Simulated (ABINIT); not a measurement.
A series of runs on BP (F-43m).

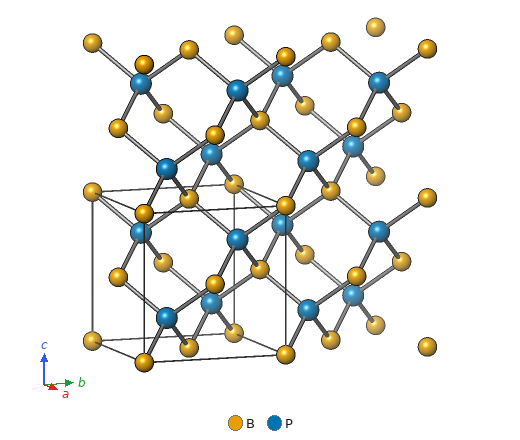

The structure (boron orange, phosphorus blue). Bonds to atoms that aren't drawn are left out. 1×2×2 conventional cells are drawn. Some periodic images of atoms are drawn too.

```
B P
1.0
     0.00000    2.26900    2.26900
     2.26900    0.00000    2.26900
     2.26900    2.26900    0.00000
B P
1 1
Direct
  0.00000 0.00000 0.00000
  0.25000 0.25000 0.25000
```

The cell and positions come from the Crystallography Open Database and are kept as given unless a step says otherwise.

One G0W0 run on PBE (6×6×6 mesh, 132 bands, screening to 244.9 eV, Godby-Needs plasmon pole) corrected all points of the mesh. The rows give the lowest empty level at some of them and its correction, each set counted from its own valence top. Program: ABINIT 10.8.3.

```csv
k point,PBE level (eV),correction (eV)
"(0.500, 0.500, 0.000)",1.347,0.716
"(0.500, 0.333, 0.000)",1.931,0.765
"(0.500, 0.167, 0.000)",3.298,0.846
"(-0.333, 0.500, 0.167)",3.837,0.826
"(0.500, 0.333, 0.167)",4.008,0.881
"(-0.167, 0.167, 0.000)",4.634,0.945
```

Q: Fit the values against the PBE level by a straight line and predict the withheld point, (-0.333, 0.333, 0.000) (PBE level = 2.651). How good is the prediction?

Least squares: the means are x = 3.176 and y = 0.830 eV; Σ(x − x̄)(y − ȳ) = 0.4991 and Σ(x − x̄)² = 8.165, so the slope is 0.06113.

correction: 0.636 +0.0611 x eV, with an r.m.s. residual of 0.022 eV. It predicts 0.798 eV; the run gave 0.799 eV, a miss of +0.001 eV, 0 % of the range of the series. The miss is well under the scatter of the fit, which is partly luck.

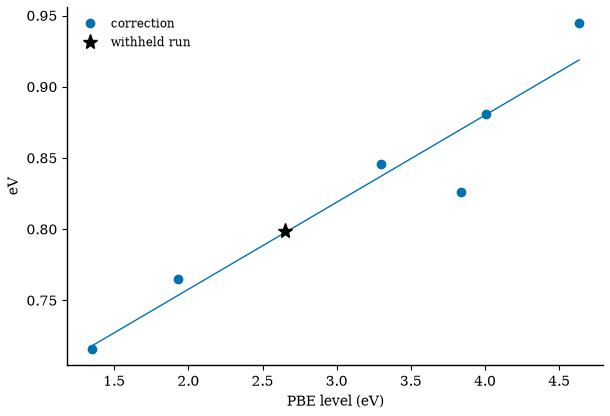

The fit and the withheld run.

A rigid shift has slope zero. Here the lowest empty band is stretched by 6.1 %, and over these points the correction spans 0.23 eV.

Limits: not at the basis limit.

Measured cost of this study's runs, whether or not they are used above (ABINIT, PBE, BP, 2 atoms, cutoff 34 Ha), all on 4 MPI ranks of Arm Neoverse V1, shared host:

| run | k-mesh | bands | screening cutoff | frequencies | wall time |
| --- | --- | --- | --- | --- | --- |
| SCF | 8×8×8 | – | – | – | 4.1 s |
| states at fixed density | 6×6×6 | 140 | – | – | 15 s |
| screening | 6×6×6 | 132 | 9 Ha | plasmon pole | 58 s |
| G0W0 self-energy | 6×6×6 | 132 | 9 Ha | plasmon pole | 9.4 min |

Each time is that of one step. Some steps read the files of earlier runs, which need not all be listed here.

[Paths, hosts, dates, memory and timing lines, banners, echoed tables and standing remarks are left out of the program output.]

[Logs are printed without paths, hosts, clocks, repeated set-up lines and the standing remarks that a program may print on its own settings, such as how far it seeks lower states.]

[Runs of the session that timed out or met a known fault of the program may be left out.]

[Hosts, paths, dates, database ids (printed as entryN), source tags and the programs' standing remarks are cut or masked in the printed files.]

[G0W0 gaps are taken among the corrected bands and points alone; a level outside them can change the order at an edge.]

[Where the unnamed code stands beside ABINIT at settings called matched, ABINIT's density can come from a denser mesh and the files from another edition; pairs whose starting gaps differed by over 0.03 eV were left out, so agreement reads better than it is.]
